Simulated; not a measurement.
## Single-point calculation of B₄NH₅

System: B₄NH₅ (closo-1-NB4 (H on N)).
Method: RKS PBE0/def2-mTZVP.

Some settings of this run were made unusual or wrong on purpose. The geometry comes from this level: B3LYP-D4/def2-SVP.

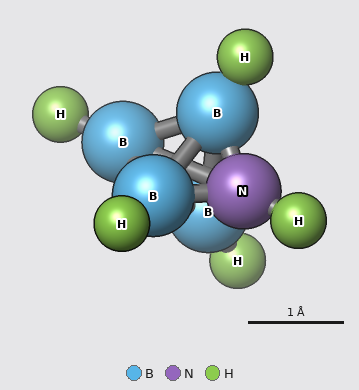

The structure as given in the input (ball-and-stick view, seen at a tilt). Bond lengths as drawn: B–B 1.05 to 1.18 Å, B–H 0.68 to 0.89 Å, B–N 0.91 to 1.53 Å and H–N 0.72 Å.

## What the run reported

- outcome: converged
- total energy: −4183.5933 eV
- SCF solution under orbital rotations: stable
- largest force (length of the vector): 128.844 eV/Å
- dipole moment: 3.15 D
- hardware: 4 threads of Arm Neoverse V1, 23 GiB of memory available, shared host
- wall time: 1.1 s (CPU time 3.7 s)
- peak memory: 0.19 GiB

## Diagnosis

The input was spoiled on purpose: squeeze. The run converged all the same; its numbers are those of the faulty input and shouldn't be used.

## Input file
```yaml
crystal:
  periodic: [false, false, false]
  atoms:
    - {symbol: B, position_ang: [0.085731, 0.403482, 0.492342]}
    - {symbol: B, position_ang: [0.464862, -0.497046, -0.080616]}
    - {symbol: N, position_ang: [0.386723, 0.362767, -0.417679]}
    - {symbol: B, position_ang: [-0.541473, -0.435361, 0.501274]}
    - {symbol: B, position_ang: [-0.476124, 0.089635, -0.489258]}
    - {symbol: H, position_ang: [0.232219, 0.921152, 0.963073]}
    - {symbol: H, position_ang: [1.067972, -1.133996, -0.253459]}
    - {symbol: H, position_ang: [0.879626, 0.707235, -0.814303]}
    - {symbol: H, position_ang: [-1.046262, -0.841224, 0.968567]}
    - {symbol: H, position_ang: [-0.923209, 0.304908, -0.953587]}
basis:
  gaussian: {orbitals: def2-mTZVP, final_grid: {core_spheres: 8, valence_spheres: 7, degree: 23}}
hamiltonian: {xc: {name: PBE0}}
scf: {omitted_lower_state_checks: [starts]}
output: {forces: true}
```

Run as:
```bash
dft run in.yaml --threads 4 --pin off --events-out ev --progress --plain --max-ram 3916MiB
```

## What the program printed
```
Functional definition: PBE0
  name "PBE0"
  cite "Adamo & Barone, J. Chem. Phys. 110, 6158 (1999) doi:10.1063/1.478522"
  cite "Perdew, Burke & Ernzerhof, Phys. Rev. Lett. 77, 3865 (1996) doi:10.1103/PhysRevLett.77.3865"
  parent pbe
  parameter a = 0.25
  parameter kappa = 0.804
  parameter beta = 0.06672455060314922
  exchange = (1 - a)*pbe_x(kappa = kappa, mu = beta*pi^2/3) + a*exact_x
  correlation = pbe_c(beta = beta)
these checks for a lower state are left out or cut short: starts
1030 factors; integrals over basis functions are off by at most 2.5e-4 eV
mean field evaluation 1: about -4135.4808 eV, gradient 1.7e2 eV
mean field evaluation 2: about -4014.3219 eV, gradient 2.7e2 eV
mean field evaluation 4: about -4183.0790 eV, gradient 1.8e1 eV
mean field evaluation 8: about -4183.5926 eV, gradient 5.9e-1 eV
mean field evaluation 16: about -4183.5932 eV, gradient 4.4e-5 eV
mean field -4183.59322105 eV, -153.7442151321 hartree, gradient 4.4e-5 eV, S^2 0.000000; 0 other end points of the search recorded, 0 dependent functions left out
the calculation of the forces begins
reference -4183.59325741 eV, -153.7442164686 hartree; 16, 16 occupied and 94, 94 virtual orbitals, 1030 factors
Total energy: -4183.59325741 eV, -153.7442164686 hartree
Atom 0 at     0.085731     0.403482     0.492342 Å, force    -4.881645    24.114805    50.032044 eV/Å
Atom 1 at     0.464862    -0.497046    -0.080616 Å, force    28.699662   -84.886339    14.112451 eV/Å
Atom 2 at     0.386723     0.362767    -0.417679 Å, force    77.739382    79.969249   -64.514982 eV/Å
Atom 3 at    -0.541473    -0.435361     0.501274 Å, force   -30.731334   -34.391289    22.939827 eV/Å
Atom 4 at    -0.476124     0.089635    -0.489258 Å, force   -60.825877   -25.369695    -8.528134 eV/Å
Atom 5 at     0.232219     0.921152     0.963073 Å, force     8.635702    31.408804    28.746395 eV/Å
Atom 6 at     1.067972    -1.133996    -0.253459 Å, force    10.306609   -10.645222    -2.654556 eV/Å
Atom 7 at     0.879626     0.707235    -0.814303 Å, force    23.638677    18.199893   -19.709667 eV/Å
Atom 8 at    -1.046262    -0.841224     0.968567 Å, force   -17.071179   -13.987971    15.826174 eV/Å
Atom 9 at    -0.923209     0.304908    -0.953587 Å, force   -35.509997    15.587766   -36.249552 eV/Å
Dipole moment:     0.391131     0.358770    -0.386855 e Å
Checks for a lower state left out: starts
```
